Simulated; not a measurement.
## Debugging a many-body input for KMgH3 (Pm-3m)

A first try at the G0W0 gap of KMgH3 (Pm-3m), what the program said, and an input that works.

Main program and level: unnamed code; G0W0 on LDA, plane waves, PAW.

### Step 1. The starting structure

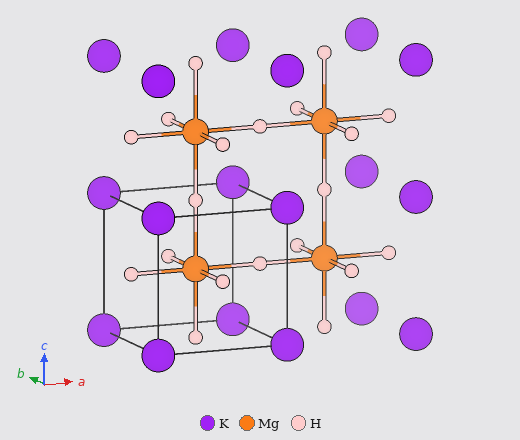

Start, viewed slightly off an axis; potassium purple, magnesium orange, hydrogen pink. 2×1×2 cells are drawn. Some periodic images of atoms are drawn too.

The cell and positions come from the Crystallography Open Database and are kept as given unless a step says otherwise. The default PAW set here is soft_2. Its files were made with PBE.

### Step 2. First try

input.yaml reads:

```yaml
crystal:
  lattice:
    - [4.025, 0.0, 0.0]
    - [0.0, 4.025, 0.0]
    - [0.0, 0.0, 4.025]
  atoms:
    - { symbol: K, position: [0.0, 0.0, 0.0] }
    - { symbol: Mg, position: [0.5, 0.5, 0.5] }
    - { symbol: H, position: [0.0, 0.5, 0.5] }
    - { symbol: H, position: [0.5, 0.0, 0.5] }
    - { symbol: H, position: [0.5, 0.5, 0.0] }
kpoints:
  mp_grid: { grid: [4, 4, 4] }
hamiltonian:
  xc: lda
scf:
  occupations: { method: fixed }
gw:
  n_empty_bands: 68
  ecut_chi: 60
  qp_bands: [v2, c2]
  qp_kpoints: [[0.137, 0.291, 0]]
  screening: { model: contour_deformation }
```

Run with:

```
$ dft run input.yaml --threads 3 --pin off --max-ram 92160MiB --backend cpu --events-out ev --progress --plain --runs-dir out
```

Numbers of over 12 decimals in the logs are rounded to 6 here.

The program printed:

```text
Error: invalid value for `gw.qp_kpoints`: the listed point [0.137, 0.291, 0.0] is no point of the k-mesh [4, 4, 4] (kpoints.mp_grid); the nearest is [0.25, 0.25, 0.0]
```

Elapsed: 0.24 s, on 3 threads of AMD EPYC 7R13 (Zen 3), shared host; peak memory 0.1 GiB.

**Diagnosis.**

The program refused the input before any cycle.

The program's message: “Error: invalid value for `gw.qp_kpoints`: the listed point [0.137, 0.291, 0.0] is no point of the k-mesh [4, 4, 4] (kpoints.mp_grid); the nearest is [0.25, 0.25, 0.0]”

The fault: point off the mesh. Quasiparticle levels are computed on points of the mesh alone.

### Step 3. A better input

Now the one-shot GW correction: screening in the RPA, then the self-energy of the levels asked for.

Changes to input.yaml since step 2:

```diff
@@ -21,3 +21,3 @@
   qp_bands: [v2, c2]
-  qp_kpoints: [[0.137, 0.291, 0]]
+  qp_kpoints: band_edges
   screening: { model: contour_deformation }
```

Run with:

```
$ dft run input.yaml --threads 3 --pin off --max-ram 92160MiB --backend cuda --events-out ev --progress --plain --runs-dir out --devices 1 --max-vram 13GiB
```

The program printed:

```text
GPUs: using 1 of 1 available (devices: 1).
[...]
device memory: the entry about to start is reckoned to put 0.5 GiB on a device that reports 50.3 GiB free (of which the cap on the GPU budget leaves the run 13.0 GiB)
GPU FFT provider: cuFFT
GPU libraries: cuBLAS 13.8.2, cuFFT 12.4.0, cuSOLVER 12.3.4
Crystal: 5 atoms, lattice volume = 65.208 Å³
Basis set: ecut = 420 eV, 1309 PW (Γ)
Bands: 16, of which v1, the nominal top of the filled ones, is band 11 counted from 1 (10 counted from 0)
Symmetry: 48 space group operations
[...]
k-points: 10 of 64
[...]
GPU buffer pool allocated for 19683 grid points (all kernels)
GPU transforms: local potential and band sums: pruned to the plane-wave sphere, on 27×27×27
[...]
SCF iter   1: F=—  HF=-3446.312682 eV  |F-HF|=—  |Δ(HF+E_count)|=         —  Δρ=1.16e-2  dr2=6.48e-2  ethr=1.77e-3  ⟨swp⟩=4.5  Hψ=744  notcnv=0  defer=21
[...]
0    10      2.4810   -13.9904     2.2530   -10.6784  0.7682     1.4042     1.4221  root
     0    11      2.4810   -13.9904     2.2530   -10.6784  0.7682     1.4042     1.4221  root
     0    12      8.4659    -4.8888    -3.8966    -9.8045  0.7944     9.5018     9.4849  root
     0    13      8.4659    -4.8888    -3.8966    -9.8045  0.7944     9.5018     9.4849  root
     1    10      1.5448   -14.3132     2.4878   -10.7406  0.7584     0.4378     0.4600  root
     1    11      2.7071   -14.0955     2.2099   -10.8232  0.7700     1.6277     1.6449  root
     1    12      8.2559    -4.8110    -3.9394    -9.9117  0.7974     9.4386     9.4170  root
     1    13      8.2559    -4.8110    -3.9394    -9.9117  0.7974     9.4386     9.4170  root
[...]
9    10      0.8149   -14.5659     2.8107   -10.6111  0.7461    -0.3582    -0.3292  root
     9    11      0.8149   -14.5659     2.8107   -10.6111  0.7461    -0.3582    -0.3292  root
     9    12      5.0317    -5.8914    -3.3320   -10.2290  0.8076     6.0482     6.0372  root
     9    13      8.3310    -4.4530    -3.8592    -9.2929  0.8000     9.3277     9.3117  root
[key lines of the parts left out:]
SCF converged after 6 iterations
Free energy (F): -3446.284725 eV
Fermi energy:    2.974988 eV
```

Wall time 4.1 s (1 × NVIDIA H100 80GB HBM3 (shared by 6 runs) with 3 threads); peak memory 0.99 GiB; 5.6 s of CPU time.

The column dr2 measures how far the density is from self-consistency, as an energy; F and HF (Harris–Foulkes) agree once it is small.

This step gave:

```
bands summed                                 : 79
RPA ε∞ on this mesh (eigenvalues)            : 3.563, 3.563, 3.563
plane waves in the screening matrix          : 81
q-points in the mesh                         : 64
G0W0 gap on the mesh                         : 4.143 eV
k of the valence top                         : 0, 0, -0.5
k of the conduction bottom                   : -0.5, -0.5, -0.5
starting gap on the mesh                     : 2.057 eV
Z at the valence top                         : 0.7712
Z at the conduction bottom                   : 0.8076
least direct G0W0 gap on the computed points : 6.366 eV
```

The gap on the mesh goes from 2.06 eV to 4.14 eV, a correction of +2.09 eV. Between the two edge states, bare exchange in place of the xc potential would open the gap by 7.62 eV, and correlation takes back 5.54 eV.

### Step 4. Results

| Property | Result |
| --- | --- |
| first try | refused after 0.24 s |
| better run | G0W0 gap on the mesh 4.14 eV (4×4×4 mesh, 68 empty bands, screening to 60 eV) |

**Reading.** The second run differs in: points asked. Bands and cutoff are finite, so the gap is not at the basis limit. The miss can reach some tenths of an eV and take either sign; the mesh is an error of its own. The 4×4×4 mesh is coarse for this cell (its supercell is 16 Å along the shortest edge). The RPA ε∞ on it, from the LDA start, is 3.56; such meshes misread the long-range screening, most where the gap is narrow. This is the ideal cubic cell; many perovskites, halides above all, are cubic only on average, and local tilts or off-centring can widen the gap.

[Paths, hosts, dates, memory and timing lines, banners, echoed tables and standing remarks are left out of the program output.]

[Logs are printed without paths, hosts, clocks, repeated set-up lines and the standing remarks that a program may print on its own settings, such as how far it seeks lower states.]

[Runs of the session that timed out or met a known fault of the program may be left out.]

[Cells called generated may have been cut or substituted from an entry of the Crystallography Open Database or the Materials Project.]

[Hosts, paths, dates, database ids (printed as entryN), source tags and the programs' standing remarks are cut or masked in the printed files.]
